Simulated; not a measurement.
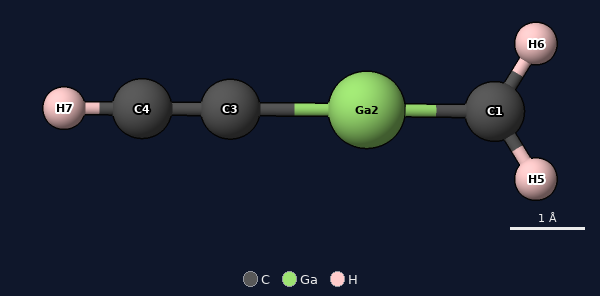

*The structure as given in the input (ball-and-stick view, seen on its broad side; atoms are numbered from 1 in the order of the input). Sticks mark near contacts.*

Bond lengths as drawn: C–C 1.21 Å, C–Ga 1.77 to 1.86 Å and C–H 1.07 to 1.08 Å.

# Single-point calculation, with input and output: C3H3Ga

C3H3Ga, computed with RHF-CCSD(T), frozen core/def2-TZVPP.

The geometry comes from this level: PBE0-D4/def2-TZVP.

## Output
```
Functional definition: HF
  name "HF"
  cite "Fock, Z. Phys. 61, 126 (1930) doi:10.1007/BF01340294"
  parent pbe
  exchange = exact_x
  correlation = 0
1128 factors; integrals over basis functions are off by at most 9.9e-4 eV
mean field evaluation 1: about -55465.6311 eV, gradient 4.1e1 eV
mean field evaluation 2: about -55465.8186 eV, gradient 4.1e1 eV
mean field evaluation 4: about -55470.2628 eV, gradient 5.3e0 eV
mean field evaluation 8: about -55470.3695 eV, gradient 7.7e-1 eV
mean field evaluation 16: about -55465.6328 eV, gradient 4.1e1 eV
mean field evaluation 32: about -55452.8977 eV, gradient 5.0e1 eV
mean field -55470.37543599 eV, -2038.4986981018 hartree, gradient 9.0e-6 eV, S^2 0.000000; 1 other end points of the search recorded, 0 dependent functions left out; unrestricted orbitals would lower it
12 core orbitals not correlated: weight in the atoms' cores, before any rotation towards them, 1.000 or more for the frozen orbitals, at most 0.000 for the correlated occupied ones
reference -55470.37543599 eV, -2038.4986981018 hartree; 14, 14 occupied and 157, 157 virtual orbitals, 1128 factors
second order -18.81935061 eV of doubles, -0.00000000 eV of singles
cycle   1  -18.25414383 eV  change    5.7e-1 eV  update   1.3e-1
cycle   2  -18.92026505 eV  change   -6.7e-1 eV  update   4.1e-2
cycle   3  -19.05245819 eV  change   -1.3e-1 eV  update   2.2e-2
cycle   4  -19.04974676 eV  change    2.7e-3 eV  update   6.9e-3
cycle   5  -19.05041646 eV  change   -6.7e-4 eV  update   4.0e-3
cycle   6  -19.05205758 eV  change   -1.6e-3 eV  update   1.4e-3
cycle   7  -19.05211974 eV  change   -6.2e-5 eV  update   7.2e-4
cycle   8  -19.05211862 eV  change    1.1e-6 eV  update   2.6e-4
cycle   9  -19.05210336 eV  change    1.5e-5 eV  update   9.0e-5
cycle  10  -19.05207900 eV  change    2.4e-5 eV  update   3.3e-5
cycle  11  -19.05204155 eV  change    3.7e-5 eV  update   1.3e-5
cycle  12  -19.05204984 eV  change   -8.3e-6 eV  update   6.2e-6
```

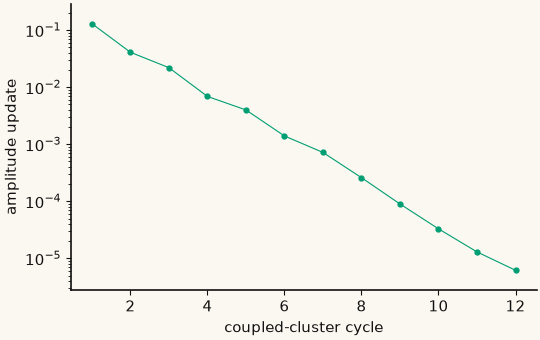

*Convergence of the coupled-cluster equations: amplitude update against the coupled-cluster cycle.*

The residual falls at every step.

```
perturbative correction -1.02489960 eV, -0.0376643657 hartree
Total energy: -55490.45238543 eV, -2039.2365123852 hartree
```

This output came from the following input.

## Input
```yaml
crystal:
  periodic: [false, false, false]
  atoms:
    - {symbol: C, position_ang: [-0.086516, 1.338945, -0.591561]}
    - {symbol: Ga, position_ang: [0.269937, -0.257218, 0.092424]}
    - {symbol: C, position_ang: [0.459958, -1.998437, 0.722585]}
    - {symbol: C, position_ang: [0.607663, -3.121103, 1.143746]}
    - {symbol: H, position_ang: [0.363743, 1.647656, -1.526825]}
    - {symbol: H, position_ang: [-0.538816, 2.109127, 0.020812]}
    - {symbol: H, position_ang: [0.734530, -4.113368, 1.513862]}
basis:
  gaussian: {orbitals: def2-TZVPP}
correlation: {method: ccsd_t}
```

Command:
```bash
dft run in.yaml --threads 2 --pin off --events-out ev --progress --plain --max-ram 4352MiB
```

## Key numbers

```tsv
quantity	value
outcome	converged
total energy	−55490.4524 eV
mean-field energy	−55470.3754 eV
CCSD correlation	−19.0520 eV
(T) correction	−1.0249 eV
T1 diagnostic	0.016
SCF solution under orbital rotations	stable within restricted orbitals
hardware	2 threads of Intel Xeon @ 2.50GHz, 11 GiB of memory available, shared host
wall time	65 s (CPU time 2.1 min)
peak memory	1.8 GiB
```
